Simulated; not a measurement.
# Capture of a hole: V_O(2) in Li₃VO₄

An O vacancy (V_O(2)) in Li₃VO₄ (Pmn2₁), in a supercell of 64 atoms. It takes up a hole and goes from charge 0 to +1, without light: the energy goes into the lattice (PBEsol curves).

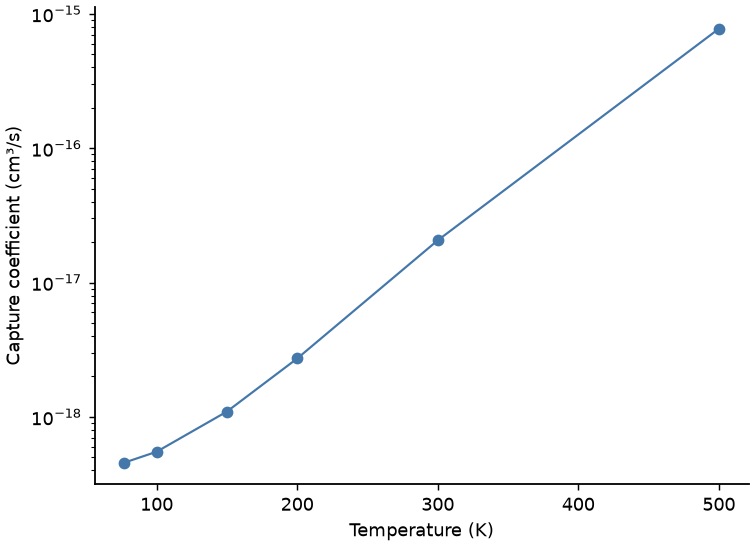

At 300 K the coefficient is 2.1 × 10⁻¹⁷ cm³/s. With 1 × 10¹⁶ such defects per cm³ a free hole would last about 4.9 s if nothing else caught it; capture with light isn't counted. From 77 to 500 K it changes by a factor of 1700, upwards, as is usual for capture by vibrations. The rate allows for one effective coordinate of the defect and for a long-range polar vibration of the host, which can carry much of it. In PBEsol each capture sets 2.67 eV free, which goes into vibrations; as the gap is too small there, the true figure may well be larger. Such rates depend exponentially on the curves, so errors of a power of ten or more are common, and a semilocal functional misplaces the level. The host's structure is taken as given; whether Li₃VO₄ has it at room conditions isn't tested.

Values given without a source come from calculations.

Measured cost of this study's runs, whether or not they are used above, all on 4 threads of Intel Xeon Platinum 8488C (Sapphire Rapids), shared host:

| run | level | formula | atoms | charge | k-mesh | cutoff | runs | wall time |
| --- | --- | --- | --- | --- | --- | --- | --- | --- |
| relaxation of atoms | PBEsol, spin-polarised | Li24V8O31 | 63 | +1 | 1×1×1 | 420 eV | 1 | 42 s |
| relaxation of atoms | PBEsol | Li24V8O31 | 63 | 0 | 1×1×1 | 420 eV | 1 | 18 s |
| relaxation of atoms | PBEsol | Li3VO4 | 64 | 0 | 1×1×1 | 420 eV | 1 | 8.7 s |
| SCF and fields at the nuclei, from a saved state | PBEsol, spin-polarised | Li24V8O31 | 63 | +1 | 1×1×1 | 420 eV | 1 | 12 s |
| SCF, from a saved state | PBEsol | Li24V8O31 | 63 | 0 | 1×1×1 | 420 eV | 7 | 2 to 4.8 s each |
| SCF | PBEsol | Li3VO4 | 64 | 0 | 1×1×1 | 420 eV | 1 | 4.6 s |
| SCF and bands | PBEsol | Li3VO4 | 16 | 0 | 5×5×6 | 420 eV | 2 | 25 to 31 s each |
| SCF, from a saved state | PBEsol, spin-polarised | Li24V8O31 | 63 | +1 | 1×1×1 | 420 eV | 5 | 3.9 to 10 s each |
| SCF | PBEsol | Li24V8O31 | 63 | 0 | 1×1×1 | 820 eV | 1 | 14 s |
| SCF, from a saved state | PBEsol | Li24V8O31 | 63 | 0 | 1×1×1 | 820 eV | 4 | 12 s each |
| SCF and states at listed k-points, from a saved state | PBEsol | Li3VO4 | 16 | 0 | 5×5×6 | 420 eV | 1 | 4.3 s |
| capture-carriers (post-processing) | PBEsol | Li24V8O31 | 63 | +1 | – | – | 1 | 0.28 s |

Each time is that of one step. Some steps read the files of earlier runs, which need not all be listed here.
